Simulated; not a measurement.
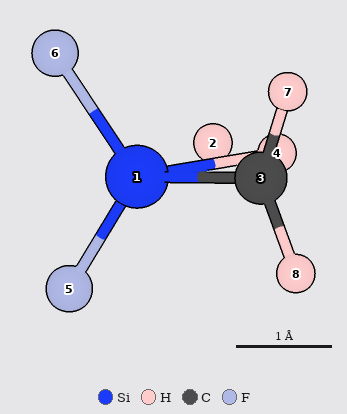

Figure 1. The input geometry (ball-and-stick view, seen at a tilt; atoms are numbered from 1 in the order of the input).

# CH4F2Si: saddle-point search

CH4F2Si, computed with RKS revPBE-D4/def2-SVP.

Figures and captions count atoms from 1; the log counts them from 0 in places.

**Input**
```yaml
crystal:
  periodic: [false, false, false]
  atoms:
    - {symbol: Si, position_ang: [-0.426375, 0.289673, 0.482460]}
    - {symbol: H, position_ang: [0.046054, -1.272455, 1.034856]}
    - {symbol: C, position_ang: [0.418024, 0.376168, -0.969777]}
    - {symbol: H, position_ang: [0.536093, -1.067107, 0.210146]}
    - {symbol: F, position_ang: [-0.071728, 0.947998, 1.770000]}
    - {symbol: F, position_ang: [-1.923476, -0.187703, 0.509253]}
    - {symbol: H, position_ang: [-0.064155, 0.098435, -1.942932]}
    - {symbol: H, position_ang: [1.341733, 1.010003, -0.978203]}
basis:
  gaussian: {orbitals: def2-SVP}
hamiltonian: {xc: {name: revPBE}, dispersion: d4}
saddle:
  f_tol: 0.02
  max_steps: 40
  mode_guess:
    - [-0.0637, 0.4090, -0.2879]
    - [0.1759, -0.1343, -0.1498]
    - [-0.0737, 0.2468, -0.1107]
    - [-0.1509, -0.3802, 0.6236]
    - [0.0194, -0.1323, -0.0117]
    - [0.0829, -0.0744, 0.0330]
    - [-0.0137, 0.0301, -0.0629]
    - [0.0239, 0.0352, -0.0336]
```

Machine: 2 threads of AMD EPYC, 15 GiB of memory available, shared host.

Run as:
```bash
dft run in.yaml --threads 2 --pin off --events-out ev --progress --plain --max-ram 4352MiB
```

**The program's output**
```
Functional definition: revPBE
  name "revPBE"
  cite "Zhang & Yang, Phys. Rev. Lett. 80, 890 (1998) doi:10.1103/PhysRevLett.80.890"
  cite "Perdew, Burke & Ernzerhof, Phys. Rev. Lett. 77, 3865 (1996) doi:10.1103/PhysRevLett.77.3865"
  parameter kappa = 1.245
  parameter beta = 0.06672455060314922
  exchange = pbe_x(kappa = kappa, mu = beta*pi^2/3)
  correlation = pbe_c(beta = beta)
882 factors; their error is unknown
mean field evaluation 1: about -14390.3277 eV, gradient 6.9e1 eV
mean field evaluation 2: about -14361.7654 eV, gradient 1.1e2 eV
mean field evaluation 4: about -14400.9278 eV, gradient 1.5e1 eV
mean field evaluation 8: about -14401.4017 eV, gradient 5.6e-2 eV
mean field evaluation 16: about -14401.3467 eV, gradient 8.9e-6 eV
mean field -14401.34665914 eV, -529.2397281402 hartree, gradient 8.9e-6 eV, S^2 0.000000; 0 other end points of the search recorded, 0 dependent functions left out
the calculation of the forces begins
reference -14401.34669731 eV, -529.2397295429 hartree; 21, 21 occupied and 59, 59 virtual orbitals, 882 factors
these checks for a lower state are left out or cut short: stability, starts, cluster_reference, orbital_swaps, neighbouring_geometries, increment
882 factors; their error is unknown
mean field -14401.34788970 eV, -529.2397733622 hartree, gradient 1.8e-6 eV, S^2 0.000000; 0 other end points of the search recorded, 0 dependent functions left out
[... from here on the field's lines of each further geometry are left out, up to the last ...]
saddle step   1: F+E_penalty+E_count = -14401.77628871 eV  max|allowed force component| = 5.488e0 eV/Å  curvature = -11.0814 eV/Å²  mode residual = 7.38e0 eV/Å²  Δτ_max = 0.0000 Å  (1 rotations, 3 force calls, 67 SCF iters)  cluster: 3 rotations left out, max|force component along them| = 2.940e-8 eV/Å
saddle step   2: F+E_penalty+E_count = -14402.26456465 eV  max|allowed force component| = 1.945e0 eV/Å  curvature = -6.5391 eV/Å²  mode residual = 3.44e0 eV/Å²  Δτ_max = 0.0864 Å  (1 rotations, 3 force calls, 71 SCF iters)  cluster: 3 rotations left out, max|force component along them| = 1.163e-8 eV/Å
saddle step   3: F+E_penalty+E_count = -14402.34168174 eV  max|allowed force component| = 4.873e-1 eV/Å  curvature = -10.7941 eV/Å²  mode residual = 2.82e0 eV/Å²  Δτ_max = 0.1016 Å  (1 rotations, 3 force calls, 71 SCF iters)  cluster: 3 rotations left out, max|force component along them| = 4.367e-9 eV/Å
saddle step   4: F+E_penalty+E_count = -14402.34922401 eV  max|allowed force component| = 3.551e-1 eV/Å  curvature = -11.2508 eV/Å²  mode residual = 1.55e0 eV/Å²  Δτ_max = 0.0294 Å  (1 rotations, 3 force calls, 72 SCF iters)  cluster: 3 rotations left out, max|force component along them| = 2.292e-8 eV/Å
saddle step   5: F+E_penalty+E_count = -14402.35301382 eV  max|allowed force component| = 2.656e-1 eV/Å  curvature = -11.6054 eV/Å²  mode residual = 1.29e0 eV/Å²  Δτ_max = 0.0098 Å  (1 rotations, 3 force calls, 72 SCF iters)  cluster: 3 rotations left out, max|force component along them| = 2.614e-8 eV/Å
saddle step   6: F+E_penalty+E_count = -14402.35559631 eV  max|allowed force component| = 9.038e-2 eV/Å  curvature = -12.1202 eV/Å²  mode residual = 1.16e0 eV/Å²  Δτ_max = 0.0102 Å  (1 rotations, 3 force calls, 72 SCF iters)  cluster: 3 rotations left out, max|force component along them| = 2.783e-8 eV/Å
saddle step   7: F+E_penalty+E_count = -14402.35679060 eV  max|allowed force component| = 9.676e-2 eV/Å  curvature = -12.3940 eV/Å²  mode residual = 1.36e0 eV/Å²  Δτ_max = 0.0128 Å  (1 rotations, 3 force calls, 70 SCF iters)  cluster: 3 rotations left out, max|force component along them| = 2.737e-8 eV/Å
saddle step   8: F+E_penalty+E_count = -14402.35791456 eV  max|allowed force component| = 1.122e-1 eV/Å  curvature = -12.2136 eV/Å²  mode residual = 6.01e-1 eV/Å²  Δτ_max = 0.0116 Å  (1 rotations, 3 force calls, 71 SCF iters)  cluster: 3 rotations left out, max|force component along them| = 2.412e-8 eV/Å
saddle step   9: F+E_penalty+E_count = -14402.35831201 eV  max|allowed force component| = 6.149e-2 eV/Å  curvature = -12.0246 eV/Å²  mode residual = 4.11e-1 eV/Å²  Δτ_max = 0.0048 Å  (1 rotations, 3 force calls, 71 SCF iters)  cluster: 3 rotations left out, max|force component along them| = 2.662e-8 eV/Å
saddle step  10: F+E_penalty+E_count = -14402.35840277 eV  max|allowed force component| = 1.538e-2 eV/Å  curvature = -11.7655 eV/Å²  mode residual = 3.09e-1 eV/Å²  Δτ_max = 0.0027 Å  (1 rotations, 8 force calls, 166 SCF iters)  cluster: 3 rotations left out, max|force component along them| = 2.778e-8 eV/Å
saddle search: the force at step 11 is within saddle.f_tol, and the search now checks the order of the point unasked, as it does wherever a lone molecule whose rigid rotations it leaves out would converge (saddle.isolated_cluster): at most 100 rotations across the mode and 202 force calls, two more next to a line or behind a second negative curvature, two more where it reads a positive, two for each turn that reads one and six more at each negative that it reads, and up to 22 at one that stands (24 where saddle.amplitude is under 0.005 Å), over each length that the point is read over (saddle.order_check: false declines the check)
saddle search: the rotation starts from a random direction (saddle.seed = 0)
the calculation of the forces begins
reference -14401.90011012 eV, -529.2600670885 hartree; 21, 21 occupied and 59, 59 virtual orbitals, 882 factors
882 factors; their error is unknown
mean field evaluation 512: about -14401.9028 eV, gradient 1.6e-5 eV
mean field -14401.90284899 eV, -529.2601677399 hartree, gradient 1.6e-5 eV, S^2 0.000000; 1 other end points of the search recorded, 0 dependent functions left out
the calculation of the forces begins
reference -14401.90288762 eV, -529.2601691597 hartree; 21, 21 occupied and 59, 59 virtual orbitals, 882 factors
saddle step  11: F+E_penalty+E_count = -14402.35841671 eV  max|allowed force component| = 7.159e-4 eV/Å  curvature = -11.9683 eV/Å² (error put at 0.0300; -11.9973 at half of saddle.amplitude)  mode residual = 4.03e-1 eV/Å²  Δτ_max = 0.0022 Å  (1 rotations, 38 force calls, 753 SCF iters)  order check (unasked): unresolved, curvature across the mode = +0.1213 eV/Å² (30 force calls)  cluster: 3 rotations left out, max|force component along them| = 2.936e-8 eV/Å
```

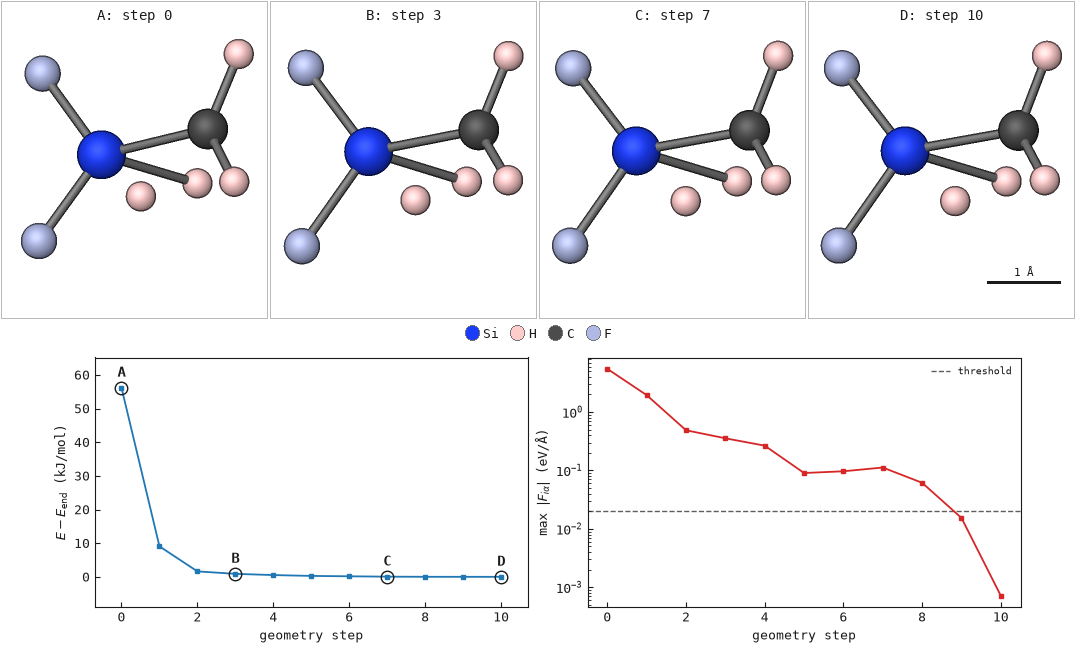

Figure 2. Frames of the saddle-point search (ball-and-stick view, seen at a tilt) above the curves, on which the letters mark them (the first geometry is step 0 here and step 1 in the log).

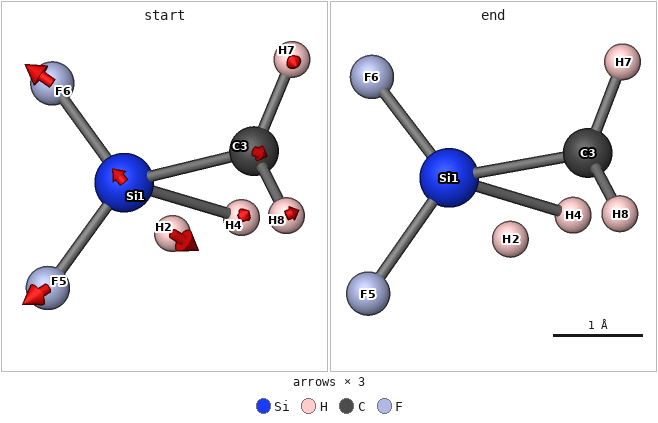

Figure 3. Before (left) and after (right) the saddle-point search, at one scale (ball-and-stick view, seen at a tilt). The red arrows give the displacements, magnified 3 times. After 10 geometry steps the energy has fallen by 56.2 kJ/mol. The largest force component goes from 5.5 to 0.00072 eV/Å. H2 moves most after the best rigid fit: 0.14 Å. Largest moves by element: H 0.14 Å, F 0.13 Å, Si 0.07 Å, C 0.06 Å. Among the contacts that change: Si1–F5 1.489 → 1.623 Å, Si1–C3 1.682 → 1.745 Å, Si1–F6 1.572 → 1.623 Å, Si1–H4 1.686 → 1.733 Å. Among the angles that change: C3–Si1–H4 67.4° → 62.3°, H7–C3–H8 119.2° → 115.6°, C3–Si1–F6 120.6° → 124.2°. (Atoms are counted from 1 in the order of the input.)

```
saddle search: converged; its order check could not tell the order of the point: after 26 rotations it read +0.121 eV/Å² across the mode with a residual of 9.85e-2 eV/Å², and holds the second-lowest curvature to +0.121 eV/Å² at the most. That shows no second curvature under the negative of saddle.curvature_tol, and does not show that there is none
Total energy: -14402.35845535 eV, -529.2769109650 hartree
Atom 0 at    -0.496639     0.297524     0.476723 Å, force    -0.000691     0.000716     0.000138 eV/Å
Atom 1 at     0.147671    -1.366328     1.035220 Å, force     0.000378    -0.000016    -0.000573 eV/Å
Atom 2 at     0.461585     0.335202    -0.981101 Å, force     0.000248    -0.000411    -0.000025 eV/Å
Atom 3 at     0.542758    -1.052499     0.162517 Å, force     0.000088    -0.000536     0.000419 eV/Å
Atom 4 at    -0.080151     1.037082     1.860021 Å, force    -0.000024     0.000043     0.000166 eV/Å
Atom 5 at    -2.049557    -0.170527     0.534476 Å, force     0.000108     0.000044    -0.000005 eV/Å
Atom 6 at    -0.025149     0.133789    -1.950763 Å, force    -0.000083     0.000069    -0.000100 eV/Å
Atom 7 at     1.355650     0.980769    -1.021291 Å, force    -0.000024     0.000091    -0.000021 eV/Å
Dipole moment:     0.091258    -0.023282    -0.114385 e Å
```

**Trajectory as extended XYZ (Å, eV, eV/Å), 11 frames, from step=1 to step=11**
```
8
Properties=species:S:1:pos:R:3:forces:R:3 step=1 energy=-14401.77629
Si   -0.4264    0.2897    0.4825   -1.0228  -2.3766  -4.2677
H     0.0461   -1.2725    1.0349    0.4242  -0.6277   0.2003
C     0.4180    0.3762   -0.9698    1.3144   0.4490  -1.7365
H     0.5361   -1.0671    0.2101   -0.2529   0.1942   0.0881
F    -0.0717    0.9480    1.7700    1.7009   2.9882   5.4883
F    -1.9235   -0.1877    0.5093   -2.1415  -0.5272   0.0475
H    -0.0642    0.0984   -1.9429    0.3823   0.2634   0.5093
H     1.3417    1.0100   -0.9782   -0.4045  -0.3632  -0.3292
8
Properties=species:S:1:pos:R:3:forces:R:3 step=2 energy=-14402.26456
Si   -0.4522    0.2769    0.4702   -0.5589  -0.0127  -1.9455
H     0.1139   -1.3172    1.0599   -0.0535  -0.5071   0.4422
C     0.4336    0.3981   -0.9843    0.4430   0.2284  -0.6505
H     0.4773   -1.0959    0.2665    0.2417  -0.1603  -0.0371
F    -0.0579    0.9726    1.8172    0.5800   0.8121   1.9201
F    -1.9870   -0.1980    0.5026   -0.5198  -0.2981   0.1540
H    -0.0200    0.1492   -1.9557   -0.1339  -0.0323   0.0062
H     1.3485    1.0094   -1.0606    0.0014  -0.0301   0.1106
8
Properties=species:S:1:pos:R:3:forces:R:3 step=3 energy=-14402.34168
Si   -0.4716    0.2747    0.4687   -0.4873   0.0387   0.2874
H     0.1139   -1.3397    1.0647    0.0768  -0.0947  -0.0828
C     0.4460    0.3844   -0.9830    0.1994  -0.1061  -0.1951
H     0.5190   -1.0498    0.1861    0.0210  -0.0258   0.0734
F    -0.0594    1.0091    1.8514    0.0206   0.0719   0.1261
F    -2.0294   -0.1976    0.5124    0.1535   0.0622  -0.0051
H    -0.0254    0.1320   -1.9379   -0.1304  -0.0589  -0.2496
H     1.3631    0.9819   -1.0465    0.1463   0.1126   0.0457
8
Properties=species:S:1:pos:R:3:forces:R:3 step=4 energy=-14402.34922
Si   -0.4781    0.2779    0.4747   -0.3452   0.1072   0.3551
H     0.1240   -1.3496    1.0389   -0.0037  -0.0577   0.1000
C     0.4466    0.3732   -0.9813    0.1783  -0.1002  -0.1602
H     0.5313   -1.0342    0.1786    0.0486  -0.0118  -0.1181
F    -0.0659    1.0224    1.8604   -0.0319  -0.0566  -0.0791
F    -2.0372   -0.1882    0.5165    0.1444   0.0458   0.0077
H    -0.0312    0.1200   -1.9391   -0.0226   0.0049  -0.0986
H     1.3668    0.9736   -1.0329    0.0322   0.0683  -0.0067
8
Properties=species:S:1:pos:R:3:forces:R:3 step=5 energy=-14402.35301
Si   -0.4807    0.2802    0.4763   -0.1879   0.1044   0.2656
H     0.1278   -1.3557    1.0455    0.0058   0.0063   0.0099
C     0.4488    0.3687   -0.9843    0.1147  -0.0881  -0.1255
H     0.5299   -1.0348    0.1749    0.0469  -0.0317  -0.0684
F    -0.0692    1.0229    1.8639   -0.0302  -0.0547  -0.1079
F    -2.0374   -0.1844    0.5194    0.0585   0.0222   0.0057
H    -0.0301    0.1206   -1.9476    0.0269   0.0349   0.0256
H     1.3671    0.9776   -1.0323   -0.0347   0.0066  -0.0049
8
Properties=species:S:1:pos:R:3:forces:R:3 step=6 energy=-14402.35560
Si   -0.4863    0.2839    0.4792   -0.0028   0.0844   0.0904
H     0.1371   -1.3587    1.0464   -0.0211   0.0299  -0.0121
C     0.4525    0.3592   -0.9850    0.0341  -0.0737  -0.0339
H     0.5281   -1.0379    0.1691    0.0683  -0.0183  -0.0581
F    -0.0743    1.0247    1.8660   -0.0148  -0.0278  -0.0747
F    -2.0401   -0.1788    0.5247   -0.0370  -0.0110   0.0063
H    -0.0256    0.1232   -1.9532    0.0227   0.0373   0.0713
H     1.3648    0.9793   -1.0314   -0.0493  -0.0208   0.0108
8
Properties=species:S:1:pos:R:3:forces:R:3 step=7 energy=-14402.35679
Si   -0.4908    0.2897    0.4783    0.0675   0.0508  -0.0864
H     0.1350   -1.3645    1.0425    0.0254   0.0318  -0.0154
C     0.4569    0.3480   -0.9871   -0.0117  -0.0236   0.0968
H     0.5393   -1.0410    0.1746   -0.0019  -0.0453  -0.0408
F    -0.0761    1.0272    1.8633    0.0052   0.0072  -0.0052
F    -2.0427   -0.1763    0.5301   -0.0621  -0.0173   0.0049
H    -0.0260    0.1313   -1.9563    0.0096   0.0036   0.0398
H     1.3605    0.9807   -1.0297   -0.0320  -0.0073   0.0065
8
Properties=species:S:1:pos:R:3:forces:R:3 step=8 energy=-14402.35792
Si   -0.4952    0.2940    0.4777    0.0708   0.0174  -0.1122
H     0.1443   -1.3615    1.0400   -0.0047  -0.0100   0.0009
C     0.4616    0.3393   -0.9845   -0.0595  -0.0217   0.0993
H     0.5371   -1.0488    0.1662    0.0262  -0.0031  -0.0239
F    -0.0780    1.0308    1.8612    0.0072   0.0253   0.0284
F    -2.0472   -0.1740    0.5334   -0.0356  -0.0082   0.0000
H    -0.0246    0.1335   -1.9534   -0.0002   0.0033   0.0039
H     1.3580    0.9816   -1.0249   -0.0042  -0.0029   0.0035
8
Properties=species:S:1:pos:R:3:forces:R:3 step=9 energy=-14402.35831
Si   -0.4964    0.2958    0.4775    0.0279  -0.0144  -0.0423
H     0.1456   -1.3628    1.0373   -0.0050  -0.0019   0.0005
C     0.4625    0.3356   -0.9824   -0.0362  -0.0141   0.0615
H     0.5402   -1.0497    0.1627    0.0163   0.0057  -0.0221
F    -0.0786    1.0342    1.8606   -0.0003   0.0174   0.0118
F    -2.0492   -0.1729    0.5343   -0.0041   0.0072  -0.0030
H    -0.0246    0.1340   -1.9515   -0.0044  -0.0027  -0.0088
H     1.3565    0.9808   -1.0227    0.0058   0.0028   0.0025
8
Properties=species:S:1:pos:R:3:forces:R:3 step=10 energy=-14402.35840
Si   -0.4963    0.2966    0.4771   -0.0058  -0.0100  -0.0090
H     0.1462   -1.3648    1.0356   -0.0015  -0.0037   0.0058
C     0.4622    0.3347   -0.9813   -0.0090  -0.0024   0.0154
H     0.5420   -1.0516    0.1626    0.0071   0.0049  -0.0141
F    -0.0790    1.0366    1.8598   -0.0014   0.0060   0.0053
F    -2.0495   -0.1719    0.5343    0.0089   0.0080  -0.0007
H    -0.0250    0.1343   -1.9508   -0.0009  -0.0027  -0.0033
H     1.3556    0.9811   -1.0215    0.0026   0.0001   0.0007
8
Properties=species:S:1:pos:R:3:forces:R:3 step=11 energy=-14402.35842
Si   -0.4966    0.2975    0.4767   -0.0007   0.0007   0.0001
H     0.1477   -1.3663    1.0352    0.0004   0.0000  -0.0006
C     0.4616    0.3352   -0.9811    0.0002  -0.0004   0.0000
H     0.5428   -1.0525    0.1625    0.0001  -0.0005   0.0004
F    -0.0802    1.0371    1.8600    0.0000   0.0000   0.0002
F    -2.0496   -0.1705    0.5345    0.0001   0.0000   0.0000
H    -0.0251    0.1338   -1.9508   -0.0001   0.0001  -0.0001
H     1.3557    0.9808   -1.0213    0.0000   0.0001   0.0000
```

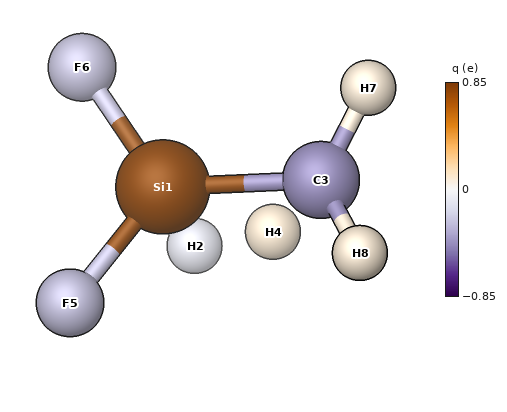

Figure 4. Mulliken charges, as the colour of each atom (ball-and-stick view, seen at a tilt; atoms are numbered from 1 in the order of the input). By element: Si +0.81, H −0.12 to +0.12, C −0.43 and F −0.27 e.

**Key numbers**

- outcome: converged
- total energy: −14402.3585 eV
- mean-field energy: −14401.9029 eV
- dispersion energy: −0.4556 eV
- largest force (length of the vector) at the end: 0.001 eV/Å
- dipole moment: 0.71 D
- wall time: 29 s (CPU time 51 s)
- peak memory: 0.41 GiB

The program could not tell the order of the saddle point.
